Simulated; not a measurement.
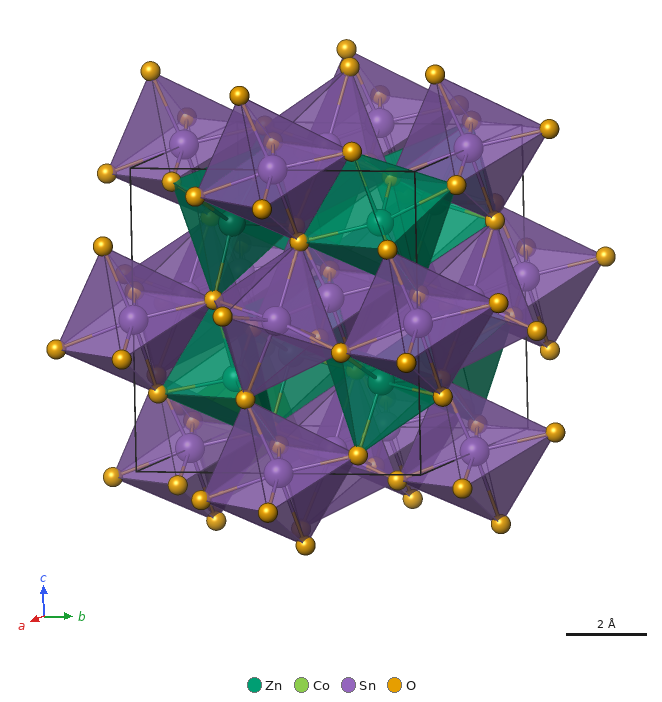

*The starting structure (polyhedral view of the cell of the calculation, seen slightly off an axis; polyhedra are completed across the faces of the cell).*

Run report: Zn$_{8}$CoSn$_{7}$O$_{24}$ (charge −1), geometry relaxation (part 1 of 3)

System: Zn$_{8}$CoSn$_{7}$O$_{24}$ (defect cell, 40 atoms in the cell, total charge −1).
Method: DFT PBE, scalar-relativistic, plane waves, PAW, spin-polarised.

The structure derives from a Materials Project entry. It belongs to a series of runs on one base structure; here: Co on a Sn site (a), charge -1, atoms relaxed at the host's cell, started again with a moment of 2 μB.

**Input**
```yaml
crystal:
  lattice:
    - [-5.3422875471, -3.0843711534, 4.73663764]
    - [5.3422875471, -3.0843711534, 4.73663764]
    - [0.0, 6.1687423069, 4.73663764]
  atoms:
    - { symbol: Zn, position: [0.2824018776, 0.2824018776, 0.2824018776] }
    - { symbol: Zn, position: [0.7901377902, 0.7873000765, 0.2729600118] }
    - { symbol: Zn, position: [0.7873000765, 0.2729600118, 0.7901377902] }
    - { symbol: Zn, position: [0.2729600118, 0.7901377902, 0.7873000765] }
    - { symbol: Zn, position: [0.7982736162, 0.7982736162, 0.7982736162] }
    - { symbol: Zn, position: [0.274778659, 0.277777379, 0.7832214332] }
    - { symbol: Zn, position: [0.277777379, 0.7832214332, 0.274778659] }
    - { symbol: Zn, position: [0.7832214332, 0.274778659, 0.277777379] }
    - { symbol: Co, position: [0.0067387445, 0.0067387445, 0.0067387445], spin: 2.0 }
    - { symbol: Sn, position: [0.501736947, 0.5025018983, -0.0021311266] }
    - { symbol: Sn, position: [0.5025018983, -0.0021311266, 0.501736947] }
    - { symbol: Sn, position: [-0.0021311266, 0.501736947, 0.5025018983] }
    - { symbol: Sn, position: [0.5022180624, 0.5022180624, 0.5022180624] }
    - { symbol: Sn, position: [0.001057017, 0.0012341506, 0.5005673817] }
    - { symbol: Sn, position: [0.0012341506, 0.5005673817, 0.001057017] }
    - { symbol: Sn, position: [0.5005673817, 0.001057017, 0.0012341506] }
    - { symbol: O, position: [0.4073352288, 0.7486357046, 0.5570236167] }
    - { symbol: O, position: [0.9092701872, 0.2503166542, 0.5551221855] }
    - { symbol: O, position: [0.917395435, 0.7489302828, 0.0497262135] }
    - { symbol: O, position: [0.4087778205, 0.2510388284, 0.0522804764] }
    - { symbol: O, position: [0.5570236167, 0.4073352288, 0.7486357046] }
    - { symbol: O, position: [0.0497262135, 0.917395435, 0.7489302828] }
    - { symbol: O, position: [0.0522804764, 0.4087778205, 0.2510388284] }
    - { symbol: O, position: [0.5551221855, 0.9092701872, 0.2503166542] }
    - { symbol: O, position: [0.7486357046, 0.5570236167, 0.4073352288] }
    - { symbol: O, position: [0.2510388284, 0.0522804764, 0.4087778205] }
    - { symbol: O, position: [0.2503166542, 0.5551221855, 0.9092701872] }
    - { symbol: O, position: [0.7489302828, 0.0497262135, 0.917395435] }
    - { symbol: O, position: [0.5538198981, 0.24882367, 0.4089034382] }
    - { symbol: O, position: [0.0531889622, 0.7481840934, 0.408317867] }
    - { symbol: O, position: [0.0509562851, 0.2457775757, 0.91676452] }
    - { symbol: O, position: [0.5564466561, 0.7495557028, 0.9114267804] }
    - { symbol: O, position: [0.24882367, 0.4089034382, 0.5538198981] }
    - { symbol: O, position: [0.7495557028, 0.9114267804, 0.5564466561] }
    - { symbol: O, position: [0.7481840934, 0.408317867, 0.0531889622] }
    - { symbol: O, position: [0.2457775757, 0.91676452, 0.0509562851] }
    - { symbol: O, position: [0.4089034382, 0.5538198981, 0.24882367] }
    - { symbol: O, position: [0.91676452, 0.0509562851, 0.2457775757] }
    - { symbol: O, position: [0.9114267804, 0.5564466561, 0.7495557028] }
    - { symbol: O, position: [0.408317867, 0.0531889622, 0.7481840934] }
  host:
    lattice:
      - [2.6711437736, 1.5421855767, 4.73663764]
      - [-2.6711437736, 1.5421855767, 4.73663764]
      - [0.0, -3.0843711534, 4.73663764]
    atoms:
      - { symbol: Zn, position: [0.2833957694, 0.2833957694, 0.2833957694] }
      - { symbol: Zn, position: [0.7833957694, 0.7833957694, 0.7833957694] }
      - { symbol: Sn, position: [0.0018587157, 0.0018587157, 0.0018587157] }
      - { symbol: Sn, position: [0.5018587157, 0.5018587157, 0.5018587157] }
      - { symbol: O, position: [0.8933014632, 0.2133780834, 0.6066649684] }
      - { symbol: O, position: [0.6066649684, 0.8933014632, 0.2133780834] }
      - { symbol: O, position: [0.2133780834, 0.6066649684, 0.8933014632] }
      - { symbol: O, position: [0.1066649684, 0.7133780834, 0.3933014632] }
      - { symbol: O, position: [0.7133780834, 0.3933014632, 0.1066649684] }
      - { symbol: O, position: [0.3933014632, 0.1066649684, 0.7133780834] }
total_charge: -1
basis:
  ecutwfc: 420
  xc_grid: 2
kpoints:
  mp_grid: { grid: [2, 2, 2], shift: [0.5, 0.5, 0.5] }
hamiltonian:
  xc: pbe
scf:
  occupations: { method: gaussian, width: 0.01 }
output:
  forces: true
  stress: false
  eigenvalues: true
  populations: true
  charged_corrections:
    defect_position: [0.00185872, 0.00185872, 0.00185872]
    epsilon: [[14.5504, 0.0, 0.0], [0.0, 14.5504, 0.0], [0.0, 0.0, 26.5567]]
  write_density: true
  write_potential: true
  elf: true
  volumetric_format: npy
magnetization:
  spin_polarized: true
relax:
  adjacent_minimum: "off"
  f_tol: 0.025
  max_steps: 45
```

Hardware: 4 threads of Arm Neoverse V2, 128 GiB of memory available, shared host.

Command:
```bash
dft run input.yaml --threads 4 --pin off --max-ram 10240MiB --backend cpu --events-out ev --progress --plain --runs-dir out
```

**What the program printed**
```
Engine: dft, aarch64-unknown-linux-gnu
Pseudopotentials: kind: paw
Pseudopotential: Zn, paw, valence charge 12, recommended cutoff 420 eV (normal), Zn.paw
Pseudopotential: Co, paw, valence charge 17, recommended cutoff 420 eV (normal), Co.paw
Pseudopotential: Sn, paw, valence charge 14, recommended cutoff 420 eV (normal), Sn.paw
Pseudopotential: O, paw, valence charge 6, recommended cutoff 420 eV (normal), O.paw
Functional definition: PBE
  parameter kappa = 0.804
  parameter beta = 0.06672455060314922
  exchange = pbe_x(kappa = kappa, mu = beta*pi^2/3)
  correlation = pbe_c(beta = beta)
Crystal: 40 atoms, lattice volume = 468.290 Å³
Basis set: ecut = 420 eV, 9093 PW (Γ), exchange–correlation on 108×108×108 points (8 copies of the dense FFT grid, shifted against one another)
Bands: 219, of which v1, the nominal top of the filled ones, is band 178 counted from 1 (177 counted from 0)
Symmetry: 3 space group operations
Space group: R3 (ITA 146), of the structure as read, at distance tolerance 7.8e-5 Å
Magnetic group: BNS 146.10 (UNI 1240), of the structure as read, at distance tolerance 7.8e-5 Å
k-points: 2 of 8 (time reversal used)
Non-local potential: Zn, projectors of the file, l = 0: 2, l = 1: 2, l = 2: 3, l = 3: 1
Non-local potential: Co, projectors of the file, l = 0: 3, l = 1: 2, l = 2: 3, l = 3: 1
Non-local potential: Sn, projectors of the file, l = 0: 2, l = 1: 2, l = 2: 2, l = 3: 2
Non-local potential: O, projectors of the file, l = 0: 2, l = 1: 2, l = 2: 1
PAW form: soft (Blöchl's): semilocal exchange-correlation on the pseudo side does not see the compensation charge
PAW one-centre angular grid: Zn, 590 points (default); XC on 64 Gauss nodes
PAW one-centre angular grid: Co, 590 points (default); XC on 64 Gauss nodes
PAW one-centre angular grid: Sn, 590 points (default); XC on 64 Gauss nodes
PAW one-centre angular grid: O, 110 points (default); XC on 64 Gauss nodes
Initial density: superposition of atomic densities (chi_scale 0.1, normalization cell, long waves kept (reshape's long-wave potential 0.14 eV rms))
Starting moments: Σ|m| = 2 μB on 1 of 40 sites
Initial wavefunctions: pseudopotential atomic-orbital guess
Functional: x = pbe(κ = 0.804, μ = 0.2195149727645171), c = pbe(β = 0.06672455060314922)
SCF iter   1: F=—  HF=-87458.630749 eV  |F-HF|=—  |Δ(HF+E_count)|=         —  Δρ=4.83e-2 (↑4.83e-2 ↓4.49e-2)  dr2=2.67e1  dr2_m=1.94e-1  M=2.402 μB ∫|m|=2.416 μB  β_m=0.30  ethr=3.10e-3  ⟨swp⟩=6.0  Hψ=3243  notcnv=0  defer=20
Mixer restart at iter 1: flushing history
preconditioner: auto → Kerker (q_TF=auto, 2.606 Å⁻¹)  [metal: Δε(μ)=0.001 eV  Ē_g=16.517 eV  σ=0.010 eV  W_gap=0.08  n_scr=152 (ndim 8)  ℏωp=32.0 eV  f_vac=0.000  D(μ)=140.85/eV (n_scr^D=3136)]
spin=Collinear: Kerker preconditioning applied to the charge; magnetization (m = ρ↑ − ρ↓) channel mixes plain (no charge-response kernel on spin).
SCF iter   2: F=—  HF=-87455.880708 eV  |F-HF|=—  |Δ(HF+E_count)|=    2.75e0  Δρ=2.89e-2 (↑2.89e-2 ↓2.88e-2)  dr2=1.06e1  dr2_m=1.93e-1  M=2.476 μB ∫|m|=2.498 μB  β_m=0.48  ethr=3.10e-3  ⟨swp⟩=2.2  Hψ=1745  notcnv=0  defer=140
SCF iter   3: F=—  HF=-87454.038610 eV  |F-HF|=—  |Δ(HF+E_count)|=    1.84e0  Δρ=1.26e-2 (↑1.19e-2 ↓1.26e-2)  dr2=2.89e0  dr2_m=2.33e-2  M=2.339 μB ∫|m|=2.416 μB  β_m=0.54  ethr=2.99e-3  ⟨swp⟩=2.0  Hψ=1028  notcnv=0  defer=140
SCF iter   4: F=—  HF=-87453.616888 eV  |F-HF|=—  |Δ(HF+E_count)|=   4.22e-1  Δρ=6.01e-3 (↑6.01e-3 ↓4.50e-3)  dr2=5.66e-1  dr2_m=9.60e-3  M=2.230 μB ∫|m|=2.342 μB  β_m=0.61  ethr=8.12e-4  ⟨swp⟩=2.5  Hψ=1613  notcnv=0  defer=140
SCF iter   5: F=—  HF=-87453.687026 eV  |F-HF|=—  |Δ(HF+E_count)|=   7.01e-2  Δρ=3.09e-3 (↑3.09e-3 ↓2.84e-3)  dr2=2.35e-1  dr2_m=6.96e-3  M=2.146 μB ∫|m|=2.283 μB  β_m=0.75  ethr=1.59e-4  ⟨swp⟩=2.5  Hψ=1744  notcnv=0  defer=146
SCF iter   6: F=—  HF=-87454.045110 eV  |F-HF|=—  |Δ(HF+E_count)|=         —  Δρ=2.54e-2 (↑2.33e-2 ↓2.54e-2)  dr2=1.90e-1  dr2_m=2.43e0  M=4.000 μB ∫|m|=4.017 μB  β_m=1.00  ethr=6.60e-5  ⟨swp⟩=2.0  Hψ=1606  notcnv=0  defer=146
Mixer restart at iter 6: flushing history
SCF iter   7: F=—  HF=-87453.898757 eV  |F-HF|=—  |Δ(HF+E_count)|=         —  Δρ=4.99e-3 (↑3.21e-3 ↓4.99e-3)  dr2=1.07e-1  dr2_m=5.63e-2  M=4.000 μB ∫|m|=4.061 μB  β_m=0.75  ethr=1.40e-5  ⟨swp⟩=3.0  Hψ=1622  notcnv=0  defer=146
Mixer restart at iter 7: flushing history
preconditioner: auto → Resta (q_TF=auto, 2.606 Å⁻¹)  ε∞=5.1  [insulator: Δε(μ)=0.021 eV  Ē_g=15.873 eV  σ=0.010 eV  W_gap=0.87  n_scr=152 (ndim 8)  ℏωp=32.0 eV  f_vac=0.014  D(μ)=30.28/eV (n_scr^D=316)  ε∞_Penn≈5.1]
spin=Collinear: Resta preconditioning applied to the charge; magnetization (m = ρ↑ − ρ↓) channel mixes plain (no charge-response kernel on spin).
SCF iter   8: F=—  HF=-87453.898915 eV  |F-HF|=—  |Δ(HF+E_count)|=   1.58e-4  Δρ=2.26e-3 (↑2.26e-3 ↓1.60e-3)  dr2=3.57e-2  dr2_m=2.98e-3  M=4.000 μB ∫|m|=4.067 μB  β_m=0.72  ethr=1.40e-5  ⟨swp⟩=2.8  Hψ=1746  notcnv=0  defer=146
SCF iter   9: F=—  HF=-87453.888047 eV  |F-HF|=—  |Δ(HF+E_count)|=   1.09e-2  Δρ=1.31e-3 (↑8.67e-4 ↓1.31e-3)  dr2=1.45e-2  dr2_m=1.18e-3  M=4.000 μB ∫|m|=4.071 μB  β_m=0.64  ethr=1.00e-5  ⟨swp⟩=2.5  Hψ=1613  notcnv=0  defer=146
SCF iter  10: F=—  HF=-87453.882353 eV  |F-HF|=—  |Δ(HF+E_count)|=   5.69e-3  Δρ=5.88e-4 (↑2.95e-4 ↓5.88e-4)  dr2=2.13e-3  dr2_m=2.07e-4  M=4.000 μB ∫|m|=4.073 μB  β_m=0.82  ethr=4.07e-6  ⟨swp⟩=2.0  Hψ=1605  notcnv=0  defer=146
SCF iter  11: F=—  HF=-87453.883160 eV  |F-HF|=—  |Δ(HF+E_count)|=   8.07e-4  Δρ=3.26e-4 (↑2.78e-4 ↓3.26e-4)  dr2=1.05e-3  dr2_m=1.01e-5  M=4.000 μB ∫|m|=4.075 μB  β_m=0.68  ethr=5.97e-7  ⟨swp⟩=2.5  Hψ=1673  notcnv=0  defer=146
SCF iter  12: F=—  HF=-87453.882852 eV  |F-HF|=—  |Δ(HF+E_count)|=   3.09e-4  Δρ=1.61e-4 (↑1.27e-4 ↓1.61e-4)  dr2=2.87e-4  dr2_m=6.11e-6  M=4.000 μB ∫|m|=4.075 μB  β_m=0.69  ethr=2.94e-7  ⟨swp⟩=2.0  Hψ=1630  notcnv=0  defer=146
SCF iter  13: F=—  HF=-87453.882813 eV  |F-HF|=—  |Δ(HF+E_count)|=   3.90e-5  Δρ=1.26e-4 (↑3.93e-5 ↓1.26e-4)  dr2=9.84e-5  dr2_m=1.00e-5  M=4.000 μB ∫|m|=4.075 μB  β_m=0.81  ethr=8.06e-8  ⟨swp⟩=2.0  Hψ=1064  notcnv=0  defer=146
SCF iter  14: F=—  HF=-87453.882818 eV  |F-HF|=—  |Δ(HF+E_count)|=   5.10e-6  Δρ=3.31e-5 (↑1.82e-5 ↓3.31e-5)  dr2=9.77e-6  dr2_m=3.63e-7  M=4.000 μB ∫|m|=4.075 μB  β_m=0.84  ethr=2.76e-8  ⟨swp⟩=2.0  Hψ=1590  notcnv=0  defer=146
SCF iter  15: F=-87453.882815 eV  HF=-87453.882819 eV  |F-HF|=4.02e-6  |Δ(HF+E_count)|=   1.12e-6  Δρ=3.01e-5 (↑9.52e-6 ↓3.01e-5)  dr2=5.06e-6  dr2_m=9.77e-7  M=4.000 μB ∫|m|=4.075 μB  ethr=2.74e-9  ⟨swp⟩=15.2  Hψ=8004  notcnv=0
SCF 1 converged in 15 iterations: F = -87453.882815 eV  dr2 = 5.06e-6
  greatest PAW one-centre occupation: 1.002 electrons in one spin orbital (limit 2), on the Co atom at site 8 (counted from 0), in its partial waves of l = 1
relax step   1: F+E_penalty+E_count = -87453.88281474 eV  Δ(F+E_penalty+E_count) = +0.000e0 eV  max|allowed force component| = 9.494e-3 eV/Å  Δτ_max = 0.0000 Å  (15 SCF iters, dr2 threshold 1.56e-5 eV, accepted)
Initial density: handed on by an earlier stage of this run
Starting moments: Σ|m| = 2 μB on 1 of 40 sites; this step starts from the density that it was given
Initial wavefunctions: those handed on with the density
iter 1 solved again at ethr=3.32e-10 eV; its pass at ethr=3.10e-3 eV (dr2=1.18e-6 eV) is discarded
SCF iter   1: F=—  HF=-87453.882818 eV  |F-HF|=—  |Δ(HF+E_count)|=         —  Δρ=9.11e-6 (↑9.11e-6 ↓9.07e-6)  dr2=1.18e-6  dr2_m=3.60e-8  M=4.000 μB ∫|m|=4.075 μB  β_m=0.65  ethr=3.32e-10  ⟨swp⟩=1.0  Hψ=2048  notcnv=0
preconditioner: auto → Resta (q_TF=auto, 2.606 Å⁻¹)  ε∞=5.1  [insulator: Δε(μ)=0.022 eV  Ē_g=15.879 eV  σ=0.010 eV  W_gap=0.87  n_scr=152 (ndim 8)  ℏωp=32.0 eV  f_vac=0.016  D(μ)=29.24/eV (n_scr^D=286)  ε∞_Penn≈5.1]
spin=Collinear: Resta preconditioning applied to the charge; magnetization (m = ρ↑ − ρ↓) channel mixes plain (no charge-response kernel on spin).
SCF iter   2: F=—  HF=-87453.882818 eV  |F-HF|=—  |Δ(HF+E_count)|=   1.07e-7  Δρ=7.27e-6 (↑5.18e-6 ↓7.27e-6)  dr2=5.31e-7  dr2_m=2.55e-8  M=4.000 μB ∫|m|=4.075 μB  β_m=0.39  ethr=3.32e-10  ⟨swp⟩=2.0  Hψ=1409  notcnv=0
SCF iter   3: F=—  HF=-87453.882818 eV  |F-HF|=—  |Δ(HF+E_count)|=   5.94e-8  Δρ=3.93e-6 (↑1.85e-6 ↓3.93e-6)  dr2=1.29e-7  dr2_m=2.18e-8  M=4.000 μB ∫|m|=4.075 μB  β_m=0.70  ethr=1.49e-10  ⟨swp⟩=2.0  Hψ=1307  notcnv=0
SCF iter   4: F=—  HF=-87453.882818 eV  |F-HF|=—  |Δ(HF+E_count)|=   1.83e-7  Δρ=1.50e-6 (↑1.50e-6 ↓1.49e-6)  dr2=2.52e-8  dr2_m=2.83e-9  M=4.000 μB ∫|m|=4.075 μB  β_m=0.66  ethr=3.61e-11  ⟨swp⟩=2.0  Hψ=1590  notcnv=0
SCF iter   5: F=-87453.882818 eV  HF=-87453.882818 eV  |F-HF|=3.49e-8  |Δ(HF+E_count)|=   4.82e-9  Δρ=3.28e-6 (↑8.10e-7 ↓3.28e-6)  dr2=4.65e-8  dr2_m=8.07e-9  M=4.000 μB ∫|m|=4.075 μB  ethr=7.07e-12  ⟨swp⟩=7.0  Hψ=5521  notcnv=0
SCF 2 converged in 5 iterations: F = -87453.882818 eV  dr2 = 4.65e-8
relax step   2: F+E_penalty+E_count = -87453.88281839 eV  Δ(F+E_penalty+E_count) = -3.656e-6 eV  max|allowed force component| = 9.370e-3 eV/Å  Δτ_max = 0.0000 Å  (5 SCF iters, accepted)
```

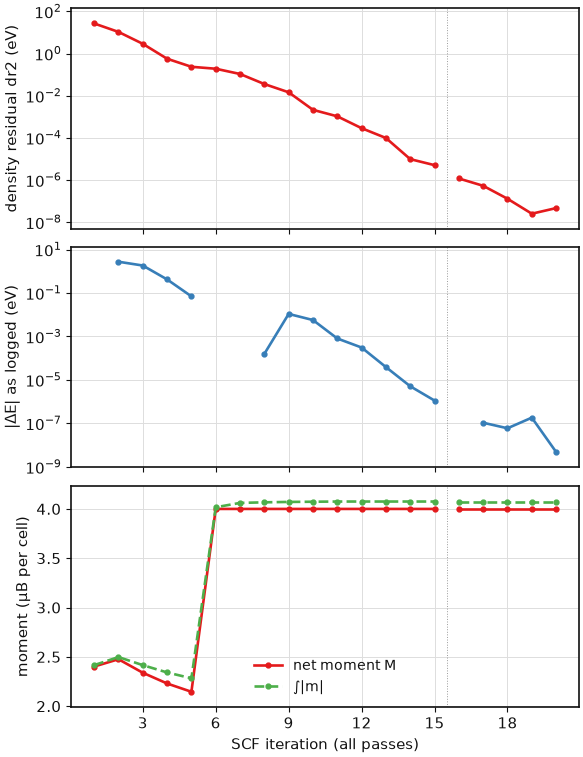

*Convergence of the self-consistent field: density residual dr2, size of the energy change and magnetic moment against the SCF iteration. The dotted lines part the SCF passes of the relaxation: geometry steps, rejected trials and re-solves on a re-selected basis.*

The passes take 15 and 5 iterations. The net moment goes from 2.4 to 4.0 μB per cell.

```
SCF converged after 5 iterations
Magnetization: 4.0000 μB (180.0000 up, 176.0000 down)
Absolute magnetization: 4.0767 μB (∫|ρ↑−ρ↓|, with the PAW one-centre terms)
Spin contamination: 0.0082 ħ² per cell (⟨S²⟩ above its minimum at these occupations)
Per-site moments (μB) at R_I (Å): [(0.00068103693565848, 0.830418878285987), (0.0035437855948894387, 0.8161287878722253), (0.0035437855948896777, 0.8161287878722263), (0.003543785594889566, 0.816128787872225), (0.0033655814468657006, 0.8565353889179145), (0.0059134073556091704, 0.8236462288665346), (0.005913407355609234, 0.8236462288665354), (0.005913407355609358, 0.823646228866535), (2.803096107837469, 0.8211311346756457), (8.1500286609366e-5, 0.8493228940695152), (8.150028660876644e-5, 0.8493228940695152), (8.150028660910737e-5, 0.8493228940695157), (-4.356383621442364e-5, 0.855026767800116), (0.0037480142664785255, 0.8466101476727045), (0.003748014266478698, 0.8466101476727044), (0.003748014266478103, 0.8466101476727047), (0.0017478707165058706, 0.8473993575994909), (0.01490457737306116, 0.8346232819700583), (0.08202561267111388, 0.8161287878722253), (0.008456895452531246, 0.8304188782859871), (0.0017478707165057778, 0.8473993575994911), (0.08202561267111402, 0.816128787872225), (0.008456895452531496, 0.8304188782859871), (0.014904577373061084, 0.8346232819700583), (0.0017478707165058266, 0.8473993575994911), (0.008456895452531494, 0.830418878285987), (0.014904577373061176, 0.8346232819700578), (0.08202561267111433, 0.8161287878722263), (0.002785844511284253, 0.8328358531894434), (0.011601854139665737, 0.8271913933683244), (0.15908243184048154, 0.821131134675646), (0.011917204294797458, 0.8493228940695152), (0.0027858445112840927, 0.8328358531894435), (0.01191720429479721, 0.8493228940695152), (0.011601854139665583, 0.8271913933683245), (0.15908243184048113, 0.8211311346756457), (0.0027858445112841773, 0.8328358531894435), (0.15908243184048143, 0.8211311346756459), (0.011917204294797281, 0.8493228940695157), (0.011601854139665576, 0.8271913933683245)]
Free energy (F): -87453.882818 eV
Harris-Foulkes:  -87453.882818 eV  (|F-HF|=3.49e-8)
Internal energy: -87453.881357 eV  (E = F + TS)
E sigma→0 (E₀):  -87453.882088 eV
Entropy (-TS):   -0.001461 eV (-0.037 meV/atom)
Fermi energy:    9.239591 eV
```

The PBE relaxation behind this (40 atoms in its input) took 88 s (wall time) on 4 threads of Arm Neoverse V2. The machine was shared, and the program was a development build.
